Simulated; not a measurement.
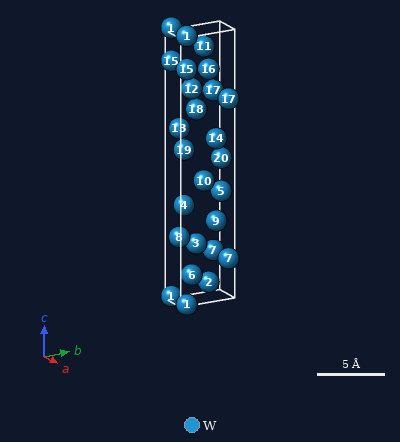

*The input geometry (spheres-only view of the cell of the calculation, seen slightly off an axis; atoms are numbered from 1 in the order of the input). An atom can appear more than once, as a periodic image.*

W: single-point calculation

- system: W (interface cell, 20 atoms in the cell)
- method: DFT, PBEsol, plane waves, PAW, no spin polarisation

The structure derives from an entry of the Crystallography Open Database. Figures and captions count atoms from 1; the log counts them from 0 in places.

Input:
```yaml
crystal:
  lattice:
    - [3.1543475109, 0.0, 0.0]
    - [-1.5771737555, 4.9874613331, 0.0]
    - [0.0, 0.0, 20.5900642215]
  atoms:
    - { symbol: W, position: [0.0495893623, 0.0991787246, 0.0083888491] }
    - { symbol: W, position: [0.3494602299, 0.6989204598, 0.0500181913] }
    - { symbol: W, position: [0.2499838875, 0.499967775, 0.196666743] }
    - { symbol: W, position: [0.1505130745, 0.3010261491, 0.3433222069] }
    - { symbol: W, position: [0.4503876761, 0.9007753522, 0.3849312678] }
    - { symbol: W, position: [0.651020983, 0.3020419659, 0.1000500646] }
    - { symbol: W, position: [0.9486630592, 0.8973261184, 0.1491686023] }
    - { symbol: W, position: [0.5513178201, 0.1026356402, 0.2441659355] }
    - { symbol: W, position: [0.848952473, 0.697904946, 0.2932745109] }
    - { symbol: W, position: [0.7498388332, 0.4996776664, 0.4466800405] }
    - { symbol: W, position: [0.7501611668, 0.5003223336, 0.9466800405] }
    - { symbol: W, position: [0.651047527, 0.302095054, 0.7932745109] }
    - { symbol: W, position: [0.5513369408, 0.1026738816, 0.6491686023] }
    - { symbol: W, position: [0.848979017, 0.6979580341, 0.6000500646] }
    - { symbol: W, position: [0.0496123239, 0.0992246478, 0.8849312678] }
    - { symbol: W, position: [0.3494869255, 0.6989738509, 0.8433222069] }
    - { symbol: W, position: [0.9486821799, -0.1026356402, 0.7441659355] }
    - { symbol: W, position: [0.2500161125, 0.500032225, 0.696666743] }
    - { symbol: W, position: [0.1505397701, 0.3010795402, 0.5500181913] }
    - { symbol: W, position: [0.4504106377, -0.0991787246, 0.5083888491] }
basis:
  ecutwfc: "350 eV"
kpoints:
  mp_grid: { grid: [12, 12, 2] }
hamiltonian:
  xc: pbesol
scf:
  occupations: { method: gaussian, width: 0.1 }
output:
  forces: true
  eigenvalues: true
  stress: true
```

Machine: 4 threads of Intel Xeon (Granite Rapids), 32 GiB of memory available, shared host.

Launched with:
```bash
dft run input.yaml --threads 4 --pin off --max-ram 11264MiB --backend cpu --events-out ev --progress --plain --runs-dir out
```

Log:
```
Warning: basis.ecutwfc = 350 eV is below the records' recommended 420 eV, and the density's cutoff is lower with it unless basis.ecutrho_ratio is high enough to keep the records' density cutoff: compare with a run at a higher cutoff
Engine: dft, x86_64-unknown-linux-gnu
Pseudopotentials: kind: paw
Pseudopotential: W, paw, valence charge 14, recommended cutoff 420 eV (normal), W.paw
Functional definition: PBEsol
  exchange = pbesol_x
  correlation = pbesol_c
Crystal: 20 atoms, lattice volume = 323.927 Å³
Basis set: ecut = 350 eV, 4789 PW (Γ), exchange–correlation on 40×64×256 points (8 copies of the dense FFT grid, shifted against one another)
Bands: 168, of which v1, the nominal top of the filled ones, is band 140 counted from 1 (139 counted from 0)
Symmetry: 4 space group operations
Space group: Cmc21 (ITA 36), of the structure as read, at distance tolerance 6.9e-5 Å
k-points: 86 of 288
Non-local potential: W, projectors of the file, l = 0: 3, l = 1: 2, l = 2: 2, l = 3: 1
PAW form: soft (Blöchl's): semilocal exchange-correlation on the pseudo side does not see the compensation charge
PAW frozen core: W, regenerated for the run's functional, and the local potential with it (the file was generated under x = pbe(κ = 0.804, μ = 0.2195149727645171), c = pbe(β = 0.06672455060314922))
PAW one-centre angular grid: W, 590 points (default); XC on 64 Gauss nodes
Initial density: superposition of atomic densities (neutral atoms: chi_scale 0, normalization atom), corrected by the library's trained network
Initial wavefunctions: pseudopotential atomic-orbital guess
Functional: x = pbesol(κ = 0.804, μ = 0.12345679012345678), c = pbesol(β = 0.046)
SCF iter   1: F=—  HF=-205126.618909 eV  |F-HF|=—  |Δ(HF+E_count)|=         —  Δρ=5.99e-3  dr2=5.98e-1  ethr=1.77e-3  ⟨swp⟩=4.0  Hψ=53016  notcnv=0  defer=1
preconditioner: auto → Kerker (q_TF=auto, 2.663 Å⁻¹)  [metal: Δε(μ)=0.006 eV  Ē_g=4.993 eV  σ=0.100 eV  W_gap=0.03  n_scr=100 (ndim 8)  ℏωp=22.6 eV  f_vac=0.000  D(μ)=11.24/eV (n_scr^D=82)]
SCF iter   2: F=—  HF=-205126.594944 eV  |F-HF|=—  |Δ(HF+E_count)|=   2.40e-2  Δρ=3.44e-3  dr2=2.22e-1  ethr=2.13e-4  ⟨swp⟩=1.0  Hψ=16684  notcnv=0  defer=6
SCF iter   3: F=—  HF=-205126.581708 eV  |F-HF|=—  |Δ(HF+E_count)|=   1.32e-2  Δρ=4.13e-4  dr2=2.43e-3  ethr=7.93e-5  ⟨swp⟩=2.0  Hψ=14196  notcnv=0  defer=6
SCF iter   4: F=—  HF=-205126.581427 eV  |F-HF|=—  |Δ(HF+E_count)|=   2.81e-4  Δρ=9.87e-5  dr2=3.39e-5  ethr=8.67e-7  ⟨swp⟩=2.0  Hψ=17567  notcnv=0  defer=6
SCF iter   5: F=—  HF=-205126.581178 eV  |F-HF|=—  |Δ(HF+E_count)|=   2.49e-4  Δρ=1.82e-5  dr2=4.19e-6  ethr=1.21e-8  ⟨swp⟩=2.0  Hψ=19139  notcnv=0  defer=6
SCF iter   6: F=-205126.581178 eV  HF=-205126.581178 eV  |F-HF|=1.77e-8  |Δ(HF+E_count)|=   4.25e-7  Δρ=3.65e-6  dr2=4.10e-8  ethr=3.57e-11  ⟨swp⟩=9.5  Hψ=64350  notcnv=0
SCF 1 converged in 6 iterations: F = -205126.581178 eV  dr2 = 4.10e-8
  greatest PAW one-centre occupation: 1.000 electrons in one spin orbital (limit 2), on the W atom at site 10 (counted from 0), in its partial waves of l = 0
```

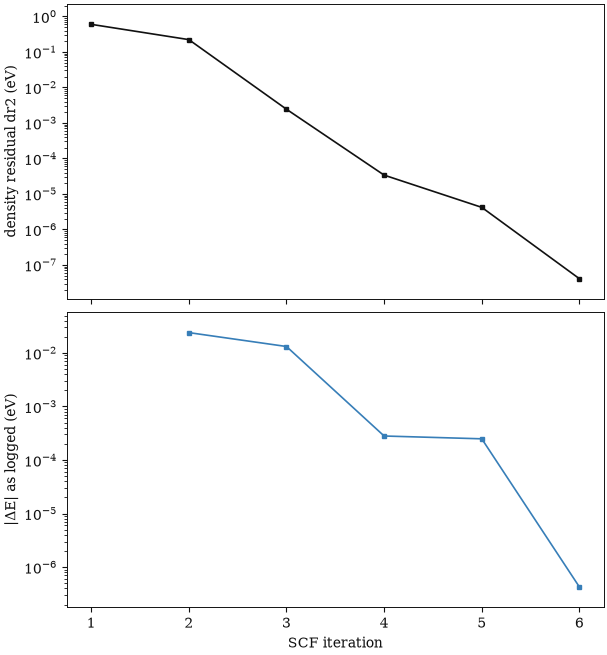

*Convergence of the self-consistent field: density residual dr2 and size of the energy change against the SCF iteration.*

The residual falls at every step.

```
SCF converged after 6 iterations
Free energy (F): -205126.581178 eV
Harris-Foulkes:  -205126.581178 eV  (|F-HF|=1.77e-8)
Internal energy: -205126.524484 eV  (E = F + TS)
E sigma→0 (E₀):  -205126.552831 eV
Entropy (-TS):   -0.056693 eV (-2.835 meV/atom)
Fermi energy:    21.723688 eV
--- Per-component energies (eV) ---
  E_band       = -1818.558908
  E_kinetic    = 9002.055272
  E_local      = -12914.397335  (includes V_loc(G=0)·N_el)
  E_nonlocal   = 67.232883
  E_hartree    = 4669.034040
  E_xc         = -5301.018093
  E_vxc        = -4768.436894  (∫ρ·V_xc dr)
  E_paw        = -168721.983143  (= ΣΔE_a)
  E_vpaw       = -2543.080907  (= ΣTr[D̂ρ^β])
  E_aug_tail   = -0.003821  (compensation charges beyond the density's cutoff)
  E_ewald      = -31931.880130
  E_core_change = 4.435844  (= ΣΔE_core)
  E_smearing   = -0.056693  (= −TS)
  E_closure    = 0.000000  (closes the sum)
  Σ components = -205126.581178   (vs F -205126.581178, Δ=0.00e0)
--- Forces (eV/Å), atoms counted from 1 ---
  atom   1  W     -0.00000000     0.00081680    -0.00206533
  atom   2  W      0.00000000    -0.00022817    -0.00462756
  atom   3  W     -0.00000000     0.00064788    -0.00043230
  atom   4  W     -0.00000000     0.00203911     0.00399628
  atom   5  W      0.00000000    -0.00127828     0.00479684
  atom   6  W      0.00000000    -0.00170090     0.00319656
  atom   7  W     -0.00000000     0.00053212     0.00544364
  atom   8  W      0.00000000    -0.00115530    -0.00634823
  atom   9  W     -0.00000000     0.00092099    -0.00090659
  atom  10  W      0.00000000    -0.00115718    -0.00305354
  atom  11  W     -0.00000000     0.00115718    -0.00305354
  atom  12  W      0.00000000    -0.00092099    -0.00090659
  atom  13  W      0.00000000    -0.00053212     0.00544364
  atom  14  W     -0.00000000     0.00170090     0.00319656
  atom  15  W     -0.00000000     0.00127828     0.00479684
  atom  16  W      0.00000000    -0.00203911     0.00399628
  atom  17  W     -0.00000000     0.00115530    -0.00634823
  atom  18  W      0.00000000    -0.00064788    -0.00043230
  atom  19  W     -0.00000000     0.00022817    -0.00462756
  atom  20  W      0.00000000    -0.00081680    -0.00206533
  max |Σ_I F_I| component: 4.53e-7 eV/Å
--- Stress (GPa, compression-positive) ---
       -4.876085      -0.000000       0.000000
       -0.000000      -3.682858       0.000000
        0.000000       0.000000       0.029410
  P = ⅓ Tr σ = -2.8432 GPa (-28.432 kbar)
--- Band table (eV; the first three rows and the last of 86) ---
  k-point 0: bands = ["-52.2542", "-52.2537", "-52.1502", "-52.1404", "-52.1349", "-52.1292", "-52.1206", "-52.1122", "-52.0846", "-52.0792", "-52.0661", "-52.0659", "-52.0116", "-52.0103", "-52.0052", "-52.0044", "-51.8392", "-51.8390", "-51.7714", "-51.7713", "-17.1334", "-17.1209", "-16.9773", "-16.9510", "-16.9197", "-16.8892", "-16.8744", "-16.8701", "-16.7699", "-16.7474", "-16.7369", "-16.6303", "-16.5937", "-16.5849", "-16.5766", "-16.5452", "-16.5404", "-16.5108", "-16.5063", "-16.5024",
      "-16.4485", "-16.3822", "-16.3748", "-16.3681", "-16.3598", "-16.3431", "-16.3374", "-16.3149", "-16.3108", "-16.3025", "-16.2442", "-16.2216", "-16.2061", "-16.1958", "-16.1905", "-16.1880", "-16.1858", "-16.1649", "-16.1250", "-16.0932", "-16.0643", "-16.0330", "-16.0249", "-16.0164", "-15.9733", "-15.9479", "-15.9434", "-15.9169", "-15.8844", "-15.8496", "-15.8103", "-15.7999", "-15.7751", "-15.7673", "-15.7550", "-15.7432", "-15.7410", "-15.7261", "-15.5526", "-15.5182",
      "12.3311", "12.6741", "13.1850", "14.2546", "14.5998", "15.6954", "15.8184", "15.9996", "16.1327", "16.4984", "16.7481", "16.7849", "16.9688", "16.9969", "17.0836", "17.1420", "17.3189", "17.3370", "17.3447", "17.5119", "17.5471", "17.5975", "17.7655", "17.8414", "17.9743", "18.4600", "18.5014", "18.5493", "18.8720", "18.8853", "18.9354", "18.9893", "19.4747", "19.6588", "19.6637", "19.7426", "19.9185", "20.0097", "20.0133", "20.0133",
      "20.0777", "20.0826", "20.2941", "20.4220", "20.4471", "20.4923", "20.4990", "20.5395", "20.6250", "20.6516", "20.6796", "20.6809", "20.7753", "20.8174", "20.9287", "21.1532", "21.3428", "21.5409", "21.6072", "21.6677", "21.7905", "21.8752", "21.9278", "21.9921", "22.0733", "22.0884", "22.2028", "22.2697", "22.2784", "22.3712", "22.4194", "22.4686", "22.5578", "22.5690", "22.6052", "22.7573", "22.9856", "23.0051", "23.0285", "23.0898",
      "23.2194", "23.3765", "23.4706", "23.5534", "23.7558", "23.7569", "24.1385", "24.2903"]
  k-point 1: bands = ["-52.2539", "-52.2539", "-52.1467", "-52.1467", "-52.1305", "-52.1305", "-52.1168", "-52.1168", "-52.0817", "-52.0817", "-52.0660", "-52.0660", "-52.0110", "-52.0110", "-52.0047", "-52.0047", "-51.8391", "-51.8391", "-51.7713", "-51.7713", "-17.1274", "-17.1274", "-16.9679", "-16.9679", "-16.9069", "-16.9069", "-16.8590", "-16.8590", "-16.7694", "-16.7694", "-16.7023", "-16.7023", "-16.5791", "-16.5791", "-16.5429", "-16.5429", "-16.5187", "-16.5187", "-16.5044", "-16.5044",
      "-16.4338", "-16.4338", "-16.3729", "-16.3729", "-16.3615", "-16.3615", "-16.3132", "-16.3132", "-16.2726", "-16.2726", "-16.2646", "-16.2646", "-16.2061", "-16.2061", "-16.1938", "-16.1938", "-16.1871", "-16.1871", "-16.0698", "-16.0698", "-16.0602", "-16.0602", "-16.0206", "-16.0206", "-15.9604", "-15.9604", "-15.9332", "-15.9332", "-15.8700", "-15.8700", "-15.8056", "-15.8056", "-15.7707", "-15.7707", "-15.7510", "-15.7510", "-15.7313", "-15.7313", "-15.5341", "-15.5341",
      "12.4552", "12.4552", "13.6275", "13.6275", "15.3006", "15.3006", "15.7497", "15.7497", "16.5322", "16.5322", "16.7022", "16.7022", "16.9734", "16.9734", "17.1255", "17.1255", "17.2884", "17.2884", "17.4954", "17.4954", "17.5490", "17.5490", "17.6984", "17.6984", "18.4069", "18.4069", "18.5243", "18.5243", "18.6563", "18.6563", "19.0719", "19.0719", "19.5554", "19.5554", "19.7383", "19.7383", "19.9912", "19.9912", "20.0083", "20.0083",
      "20.0652", "20.0652", "20.3492", "20.3492", "20.4175", "20.4175", "20.4774", "20.4774", "20.6337", "20.6337", "20.8351", "20.8351", "20.8767", "20.8767", "21.0286", "21.0286", "21.1177", "21.1177", "21.6703", "21.6703", "21.9286", "21.9286", "22.0250", "22.0250", "22.1926", "22.1926", "22.2597", "22.2597", "22.3881", "22.3881", "22.4065", "22.4065", "22.5825", "22.5825", "22.6021", "22.6021", "22.8560", "22.8560", "22.9699", "22.9699",
      "23.4191", "23.4191", "23.5141", "23.5141", "23.7053", "23.7053", "24.1820", "24.1820"]
  k-point 2: bands = ["-52.2526", "-52.2522", "-52.1492", "-52.1398", "-52.1358", "-52.1311", "-52.1218", "-52.1122", "-52.0848", "-52.0796", "-52.0663", "-52.0653", "-52.0120", "-52.0099", "-52.0060", "-52.0046", "-51.8389", "-51.8388", "-51.7713", "-51.7712", "-17.1225", "-17.1099", "-16.9944", "-16.9461", "-16.9388", "-16.8799", "-16.8637", "-16.8436", "-16.7697", "-16.7360", "-16.7331", "-16.6580", "-16.5941", "-16.5847", "-16.5796", "-16.5716", "-16.5619", "-16.5070", "-16.4643", "-16.4642",
      "-16.4597", "-16.4211", "-16.3926", "-16.3906", "-16.3767", "-16.3431", "-16.3119", "-16.3047", "-16.2774", "-16.2725", "-16.2464", "-16.2352", "-16.2119", "-16.2119", "-16.1949", "-16.1812", "-16.1766", "-16.1604", "-16.1388", "-16.0753", "-16.0584", "-16.0405", "-16.0278", "-16.0180", "-15.9848", "-15.9365", "-15.9336", "-15.9276", "-15.8853", "-15.8520", "-15.8148", "-15.8029", "-15.7805", "-15.7716", "-15.7534", "-15.7515", "-15.7389", "-15.7324", "-15.5495", "-15.5177",
      "12.3988", "12.7389", "13.2461", "14.3014", "14.6389", "15.6999", "15.8242", "15.9773", "16.1000", "16.4614", "16.7220", "16.7229", "16.8842", "16.9093", "16.9652", "17.0109", "17.2353", "17.2455", "17.3731", "17.4520", "17.4814", "17.5216", "17.7965", "17.8577", "18.1493", "18.5292", "18.5724", "18.5764", "18.6286", "18.7138", "19.2338", "19.2769", "19.4042", "19.5678", "19.6658", "19.6871", "19.7065", "19.8300", "19.8535", "20.0251",
      "20.1848", "20.2150", "20.3150", "20.4086", "20.4815", "20.4819", "20.5085", "20.6136", "20.6299", "20.6895", "20.7379", "20.7867", "20.8058", "20.9500", "21.1340", "21.1540", "21.2512", "21.2741", "21.3479", "21.5785", "21.8357", "21.8373", "21.9320", "21.9765", "22.0905", "22.1299", "22.2166", "22.2696", "22.3649", "22.4265", "22.4468", "22.4699", "22.5047", "22.6115", "22.7892", "22.8947", "23.0004", "23.0029", "23.1197", "23.3396",
      "23.3970", "23.4266", "23.5155", "23.6060", "23.7363", "23.8428", "24.0973", "24.2453"]
  k-point 85: bands = ["-52.1835", "-52.1835", "-52.1195", "-52.1195", "-52.1190", "-52.1190", "-52.1015", "-52.1015", "-52.0756", "-52.0756", "-52.0749", "-52.0749", "-52.0174", "-52.0174", "-52.0172", "-52.0172", "-51.8458", "-51.8458", "-51.7733", "-51.7733", "-17.0772", "-17.0772", "-17.0500", "-17.0500", "-17.0282", "-17.0282", "-16.9751", "-16.9751", "-16.8976", "-16.8976", "-16.8231", "-16.8231", "-16.7467", "-16.7467", "-16.7415", "-16.7415", "-16.5826", "-16.5826", "-16.5335", "-16.5335",
      "-16.4783", "-16.4783", "-16.4022", "-16.4022", "-16.3430", "-16.3430", "-16.3320", "-16.3320", "-16.3224", "-16.3224", "-16.3006", "-16.3006", "-16.2883", "-16.2883", "-16.2659", "-16.2659", "-16.2139", "-16.2139", "-16.1783", "-16.1783", "-16.1307", "-16.1307", "-16.0452", "-16.0452", "-16.0063", "-16.0063", "-15.9588", "-15.9588", "-15.9332", "-15.9332", "-15.8545", "-15.8545", "-15.8355", "-15.8355", "-15.8101", "-15.8101", "-15.7859", "-15.7859", "-15.5626", "-15.5626",
      "16.0216", "16.0216", "16.1353", "16.1353", "16.2047", "16.2047", "16.2159", "16.2159", "16.6013", "16.6013", "16.8282", "16.8282", "16.8404", "16.8404", "17.0239", "17.0239", "17.5517", "17.5517", "18.0440", "18.0440", "18.2282", "18.2282", "18.4002", "18.4002", "18.4352", "18.4352", "18.4404", "18.4404", "18.6044", "18.6044", "18.6589", "18.6589", "18.8528", "18.8528", "19.0395", "19.0395", "19.1504", "19.1504", "19.5132", "19.5132",
      "19.5311", "19.5311", "19.8324", "19.8324", "20.0548", "20.0548", "20.1771", "20.1771", "20.3019", "20.3019", "20.7662", "20.7662", "20.8106", "20.8106", "21.0372", "21.0372", "21.3975", "21.3975", "21.4825", "21.4825", "22.1024", "22.1024", "22.3430", "22.3430", "22.9357", "22.9357", "23.3015", "23.3015", "23.5790", "23.5790", "23.6910", "23.6910", "23.8664", "23.8664", "24.1350", "24.1350", "24.3618", "24.3618", "24.6572", "24.6572",
      "24.7626", "24.7626", "24.9843", "24.9843", "25.0567", "25.0567", "25.0822", "25.0822"]
```

Summary:

| quantity | value |
| --- | --- |
| outcome | converged |
| electrons treated | 280 |
| free energy | −205126.5812 eV |
| Fermi energy | 21.724 eV |
| gap on the k-point mesh | none (metallic) |
| largest force (length of the vector) | 0.006 eV/Å |
| wall time | 49 s (CPU time 3.2 min) |
| peak memory | 2.9 GiB |

Notes:

Settings chosen away from the usual ones: basis.ecutwfc set to 350 eV (from 420). These settings are looser than, or depart from, a standard set-up, so the numbers are not reference values for this system. The program warns: the cutoff is below the recommended one. Spin–orbit coupling is left out, which matters for W.
